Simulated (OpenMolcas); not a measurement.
Ac²⁺: multiconfigurational calculation

- system: Ac²⁺.
- method: state-averaged RASSCF, active space 1 electron in the shells 5f 6d; RAS3 6d with at most 1 electron, basis ANO-RCC-VTZP, DKH2 scalar Hamiltonian, spin-orbit coupling by RASSI with atomic mean-field integrals (OpenMolcas)

### Input file
```
&GATEWAY
Coord
1

Ac 0.0 0.0 0.0
Basis=ANO-RCC-VTZP
Group=XYZ
NoMove
AngMom=0.0 0.0 0.0
AMFI
&SEWARD
&RASSCF
FileOrb=start.orb
Symmetry=1
Spin=2
nActEl=1 0 1
Inactive=21 22
Ras2=0 7
Ras3=5 0
CIRoot=5 5 1
SDav=5
CIMx=300
Iter=120 100
PrWF=0.3
OrbListing=Nothing
MaxOrb=0
Thrs=2.0e-7 1.0e-1 5.0e-4
Atom
>>> COPY $Project.JobIph JOB001
&RASSCF
FileOrb=start.orb
Symmetry=2
Spin=2
nActEl=1 0 1
Inactive=21 22
Ras2=0 7
Ras3=5 0
CIRoot=7 7 1
SDav=7
CIMx=300
Iter=120 100
PrWF=0.3
OrbListing=Nothing
MaxOrb=0
Thrs=2.0e-7 1.0e-1 5.0e-4
Atom
>>> COPY $Project.JobIph JOB002
&RASSI
NrOfJobIphs=2 5 7
1 2 3 4 5
1 2 3 4 5 6 7
IphNames
JOB001
JOB002
EJob
SpinOrbit
DIPRint=1.0
SOCoupling=1000.0
Subsets=2
MEES
Property=10
'ANGMOM' 1 'ANGMOM' 2 'ANGMOM' 3 'MLTPL  1' 1 'MLTPL  1' 2 'MLTPL  1' 3
'AMFI' 1 'AMFI' 2 'AMFI' 3 'MLTPL  2' 6
SOProperty=3
'ANGMOM' 1 'ANGMOM' 2 'ANGMOM' 3
```

The file start.orb holds starting orbitals from an earlier step. A driver script formed the levels outside the program, from RASSI's spin-orbit matrix and the active-space energies, averaged over the components of each term or state.

Command:
```bash
OMP_NUM_THREADS=1 MOLCAS_MEM=2252 MOLCAS_PROJECT=a pymolcas a.inp > a.log  # once for each step of the input, in one work folder
```

### The program's output (extracts)
```
--- SEWARD ---
Basis set label: AC.ANO-RCC...9S8P6D4F2G1H.

      Electronic valence basis set:
      ------------------
      Associated Effective Charge  89.000000 au
      Associated Actual Charge     89.000000 au
      Nuclear Model: Point charge

      Shell  nPrim  nBasis  Cartesian Spherical Contaminant
         s      27       9        X
         p      24       8        X
         d      18       6                 X
         f      14       4                 X
         g       6       2                 X
         h       3       1                 X
                  Relativistic Douglas-Kroll-Hess integrals:
                    - DKH order of Hamiltonian: 2
                    - DKH order of Properties : 0
                  Atomic mean-field integrals
--- RASSCF ---
Wave function specifications:
      -----------------------------

      Number of closed shell electrons          86
      Number of electrons in active shells       1
      Max number of holes in RAS1 space          0
      Max nr of electrons in RAS3 space          1
      Number of inactive orbitals               43
      Number of active orbitals                 12
      Number of secondary orbitals              65
      Spin quantum number                      0.5
      State symmetry                             1
Orbital specifications:
      -----------------------

      Symmetry species                           1   2
                                                ag  au
      Frozen orbitals                            0   0
      Inactive orbitals                         21  22
      Active orbitals                            5   7
      RAS1 orbitals                              0   0
      RAS2 orbitals                              0   7
      RAS3 orbitals                              5   0
      Secondary orbitals                        31  34
      Deleted orbitals                           0   0
      Number of basis functions                 57  63
      Number of CSFs                             5
      Number of root(s) required                 5
      Iter CI   SX   CI       RASSCF       Energy    max ROT     max BLB   max BLB  Level Ln srch  Step   QN
          iter iter root      energy       change     param      element    value   shift minimum  type update
 Nr of preliminary CI iterations:   1
 ###############################################################################
 ###############################################################################
 ###                                                                         ###
 ###                                                                         ###
 ###    WARNING: Problems in orbital optimization.                           ###
 ###                                                                         ###
 ###                                                                         ###
 ###############################################################################
 ###############################################################################
  Warning: In symmetry  2, orbital p=  23 has diagonal density matrix element D(p,p) close to zero. D(p,p)=  0.000000E+00
  Warning: In symmetry  2, orbital p=  24 has diagonal density matrix element D(p,p) close to zero. D(p,p)=  0.000000E+00
        ...
  Warning: In symmetry  2, orbital p=  27 has diagonal density matrix element D(p,p) close to zero. D(p,p)=  0.000000E+00
  Warning: In symmetry  2, orbital p=  28 has diagonal density matrix element D(p,p) close to zero. D(p,p)=  0.000000E+00
  Warning: In symmetry  2, orbital p=  29 has diagonal density matrix element D(p,p) close to zero. D(p,p)=  0.000000E+00
        9   1    5    0  -677.26034569   -1.05E-08   1.44E-05   20  30 2 -8.03E-06   0.50   1.10    QN   YES
      Convergence after  9 iterations
       10   1    5    0  -677.26034569   -2.40E-10   1.44E-05   21  34 2 -2.94E-06   0.50   1.10    QN   YES
      Natural orbitals and occupation numbers for root  1
      sym 1:   0.000000   0.000000   1.000000   0.000000  -0.000000
      sym 2:   0.000000   0.000000   0.000000   0.000000   0.000000   0.000000   0.000000
      Natural orbitals and occupation numbers for root  2
      sym 1:  -0.000000   1.000000   0.000000   0.000000   0.000000
      sym 2:   0.000000   0.000000   0.000000   0.000000   0.000000   0.000000   0.000000
      Natural orbitals and occupation numbers for root  3
      sym 1:   1.000000   0.000000  -0.000000   0.000000   0.000000
      sym 2:   0.000000   0.000000   0.000000   0.000000   0.000000   0.000000   0.000000
::    RASSCF root number  1 Total energy: -25677.26034569
::    RASSCF root number  2 Total energy: -25677.26034569
::    RASSCF root number  3 Total energy: -25677.26034569
::    RASSCF root number  4 Total energy: -25677.26034569
::    RASSCF root number  5 Total energy: -25677.26034569
--- RASSCF ---
Wave function specifications:
      -----------------------------

      Number of closed shell electrons          86
      Number of electrons in active shells       1
      Max number of holes in RAS1 space          0
      Max nr of electrons in RAS3 space          1
      Number of inactive orbitals               43
      Number of active orbitals                 12
      Number of secondary orbitals              65
      Spin quantum number                      0.5
      State symmetry                             2
Orbital specifications:
      -----------------------

      Symmetry species                           1   2
                                                ag  au
      Frozen orbitals                            0   0
      Inactive orbitals                         21  22
      Active orbitals                            5   7
      RAS1 orbitals                              0   0
      RAS2 orbitals                              0   7
      RAS3 orbitals                              5   0
      Secondary orbitals                        31  34
      Deleted orbitals                           0   0
      Number of basis functions                 57  63
      Number of CSFs                             7
      Number of root(s) required                 7
      Iter CI   SX   CI       RASSCF       Energy    max ROT     max BLB   max BLB  Level Ln srch  Step   QN
          iter iter root      energy       change     param      element    value   shift minimum  type update
 Nr of preliminary CI iterations:   1
 ###############################################################################
 ###############################################################################
 ###                                                                         ###
 ###                                                                         ###
 ###    WARNING: Problems in orbital optimization.                           ###
 ###                                                                         ###
 ###                                                                         ###
 ###############################################################################
 ###############################################################################
  Warning: In symmetry  1, orbital p=  22 has diagonal density matrix element D(p,p) close to zero. D(p,p)=  0.000000E+00
  Warning: In symmetry  1, orbital p=  23 has diagonal density matrix element D(p,p) close to zero. D(p,p)=  0.000000E+00
        ...
  Warning: In symmetry  1, orbital p=  24 has diagonal density matrix element D(p,p) close to zero. D(p,p)=  0.000000E+00
  Warning: In symmetry  1, orbital p=  25 has diagonal density matrix element D(p,p) close to zero. D(p,p)=  0.000000E+00
  Warning: In symmetry  1, orbital p=  26 has diagonal density matrix element D(p,p) close to zero. D(p,p)=  0.000000E+00
        9   1    4    0  -677.04528241   -5.57E-08   2.73E-05   20  30 2  1.17E-05   0.50   1.06    QN   YES
      Convergence after  9 iterations
       10   1    4    0  -677.04528241   -7.39E-10   2.73E-05   20  33 2  3.33E-06   0.50   1.06    QN   YES
      Natural orbitals and occupation numbers for root  1
      sym 1:   0.000000   0.000000   0.000000   0.000000   0.000000
      sym 2:   0.000000   1.000000   0.000000   0.000000   0.000000  -0.000000   0.000000
      Natural orbitals and occupation numbers for root  2
      sym 1:   0.000000   0.000000   0.000000   0.000000   0.000000
      sym 2:   1.000000   0.000000   0.000000  -0.000000   0.000000   0.000000   0.000000
      Natural orbitals and occupation numbers for root  3
      sym 1:   0.000000   0.000000   0.000000   0.000000   0.000000
      sym 2:   0.000000  -0.000000   1.000000  -0.000000   0.000000   0.000000   0.000000
::    RASSCF root number  1 Total energy: -25677.04528241
::    RASSCF root number  2 Total energy: -25677.04528241
::    RASSCF root number  3 Total energy: -25677.04528241
::    RASSCF root number  4 Total energy: -25677.04528241
::    RASSCF root number  5 Total energy: -25677.04528241
::    RASSCF root number  6 Total energy: -25677.04528241
::    RASSCF root number  7 Total energy: -25677.04528241
--- RASSI ---
SPIN-FREE ENERGIES:
  (Shifted by EMIN (a.u.) =     -25677.2603456871)

 SF State       Relative EMIN(au)   Rel lowest level(eV)    D:o, cm**(-1)      L_eff

     1             0.0000000000        0.0000000000              0.0000         2.0
     2             0.0000000000        0.0000000000              0.0000         2.0
     3             0.0000000000        0.0000000000              0.0000         2.0
     4             0.0000000000        0.0000000000              0.0000         2.0
     5             0.0000000000        0.0000000000              0.0000         2.0
     6             0.2150632771        5.8521699008          47200.9335         3.0
     7             0.2150632771        5.8521699008          47200.9335         3.0
     8             0.2150632771        5.8521699008          47200.9335         3.0
     9             0.2150632771        5.8521699008          47200.9335         3.0
    10             0.2150632771        5.8521699008          47200.9335         3.0
    11             0.2150632771        5.8521699008          47200.9335         3.0
    12             0.2150632771        5.8521699008          47200.9335         3.0
     Dipole printing threshold changed to   1.00000000E+00

++ Dipole transition strengths (spin-free states):
   -----------------------------------------------
     for osc. strength at least  1.00000000E+00

  ( Max oscillator strength is only   0.26504484115897387      )
--
Eigenvalues of complex Hamiltonian:
   -----------------------------------
  (Shifted by EMIN (a.u.) =     -25677.2603456871)

 SO State       Relative EMIN(au)   Rel lowest level(eV)    D:o, cm**(-1)     J-value

     1            -0.0097014692        0.0000000000              0.0000         1.0
     2            -0.0097014692        0.0000000000              0.0000         1.0
     3            -0.0097014692        0.0000000000              0.0000         1.3
     4            -0.0097014692        0.0000000000              0.0000         1.3
     5             0.0064676461        0.4399840415           3548.7106         1.6
     6             0.0064676461        0.4399840415           3548.7106         2.0
     7             0.0064676461        0.4399840415           3548.7106         2.0
     8             0.0064676461        0.4399840415           3548.7106         2.3
     9             0.0064676461        0.4399840415           3548.7106         1.6
    10             0.0064676461        0.4399840415           3548.7106         2.2
    11             0.2139401363        6.0855981082          49083.6589         1.4
    12             0.2139401363        6.0855981082          49083.6589         1.4
    13             0.2139401363        6.0855981082          49083.6589         2.0
    14             0.2139401363        6.0855981082          49083.6589         2.0
    15             0.2139401363        6.0855981082          49083.6589         2.4
    16             0.2139401363        6.0855981082          49083.6589         2.4
    17             0.2159056327        6.1390819888          49515.0355         1.8
    18             0.2159056327        6.1390819888          49515.0355         1.8
    19             0.2159056327        6.1390819888          49515.0355         3.1
    20             0.2159056327        6.1390819888          49515.0355         2.9
    21             0.2159056327        6.1390819888          49515.0355         3.1
    22             0.2159056327        6.1390819888          49515.0355         3.1
    23             0.2159056327        6.1390819888          49515.0355         3.1
    24             0.2159056327        6.1390819888          49515.0355         2.9
Weights of the five most important spin-orbit-free states for each spin-orbit state.

 SO State  Total energy (au)           Spin-free states, spin, and weights
 -------------------------------------------------------------------------------------------------------
    1        -0.009701       5 0.5  0.3638    4 0.5  0.3003    3 0.5  0.2903    1 0.5  0.0389    2 0.5  0.0067
    2        -0.009701       5 0.5  0.3622    4 0.5  0.3051    3 0.5  0.2959    1 0.5  0.0329    2 0.5  0.0039
    3        -0.009701       2 0.5  0.3936    1 0.5  0.3626    3 0.5  0.1075    4 0.5  0.0978    5 0.5  0.0385
    4        -0.009701       2 0.5  0.3958    1 0.5  0.3655    3 0.5  0.1063    4 0.5  0.0968    5 0.5  0.0356
    5         0.006468       5 0.5  0.5798    3 0.5  0.2118    4 0.5  0.1495    1 0.5  0.0301    2 0.5  0.0288
    6         0.006468       4 0.5  0.4476    3 0.5  0.3666    2 0.5  0.1194    1 0.5  0.0527    5 0.5  0.0137
    7         0.006468       4 0.5  0.4465    3 0.5  0.3846    2 0.5  0.0806    1 0.5  0.0738    5 0.5  0.0145
    8         0.006468       2 0.5  0.4939    1 0.5  0.4925    3 0.5  0.0047    5 0.5  0.0047    4 0.5  0.0042
    9         0.006468       5 0.5  0.5772    3 0.5  0.2165    4 0.5  0.1466    2 0.5  0.0303    1 0.5  0.0294
   10         0.006468       1 0.5  0.5216    2 0.5  0.4470    3 0.5  0.0158    5 0.5  0.0101    4 0.5  0.0056
   11         0.213940      12 0.5  0.3310   10 0.5  0.2553    8 0.5  0.1658    7 0.5  0.0875    6 0.5  0.0708
   12         0.213940      12 0.5  0.3306   10 0.5  0.2554    8 0.5  0.1656    7 0.5  0.0875    6 0.5  0.0709
```

### Spin-orbit levels, grouped by J and assigned

| Configuration | Level | E (cm⁻¹) | LS purity (%) | Landé g |
| --- | --- | --- | --- | --- |
| 6d | ²D₃/₂ | 0 | 100 | 0.800 |
| 6d | ²D₅/₂ | 3,549 | 100 | 1.200 |
| 5f | ²F°₅/₂ | 49,080 | 100 | 0.857 |
| 5f | ²F°₇/₂ | 49,520 | 100 | 1.143 |

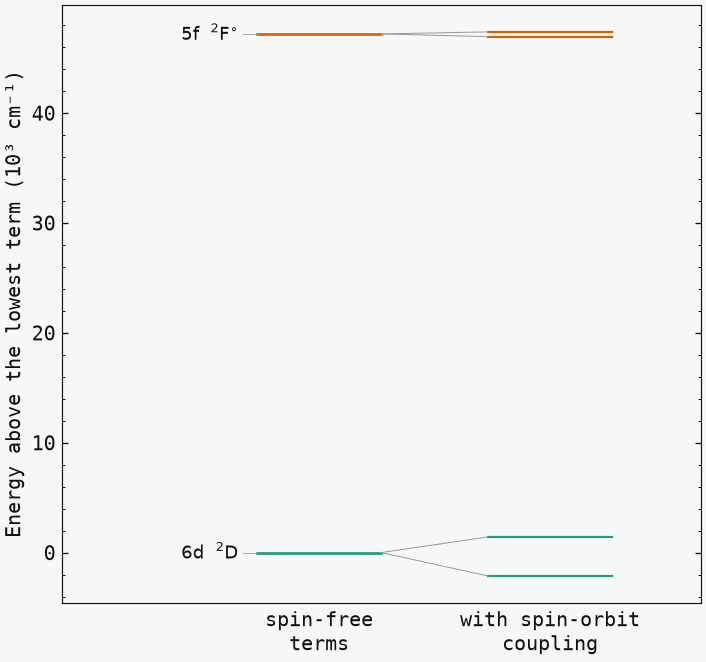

*Terms of Ac III (Ac²⁺) without and with spin-orbit coupling; the J values are left off.*

6d ²D (at 0) splits over 3,550 cm⁻¹ into J = 3/2, 5/2 from the bottom up (normal); 5f ²F° (at 47,200 cm⁻¹) splits over 431 cm⁻¹ into J = 5/2, 7/2 from the bottom up (normal). The ground level lies 2,130 cm⁻¹ below the lowest term.

### Key numbers

| quantity | value |
| --- | --- |
| outcome | converged |
| lowest level | 6d ²D₃/₂ |
| first excited level | 6d ²D₅/₂, 3,549 cm⁻¹ |
| energy of the lowest spin-free term | −25677.26035 hartree |
| energy of the lowest spin-orbit level | −25677.27005 hartree |
| largest spread among components of a term | 0.0 cm⁻¹ |
| hardware | 1 thread of Arm Neoverse V1, 24 GiB of memory available, shared host |
| wall time | 9.9 s |

### Notes

Limits: without dynamic correlation f to d energies can be off by 10,000 cm⁻¹ or more; listed ground configuration lies outside the active space.
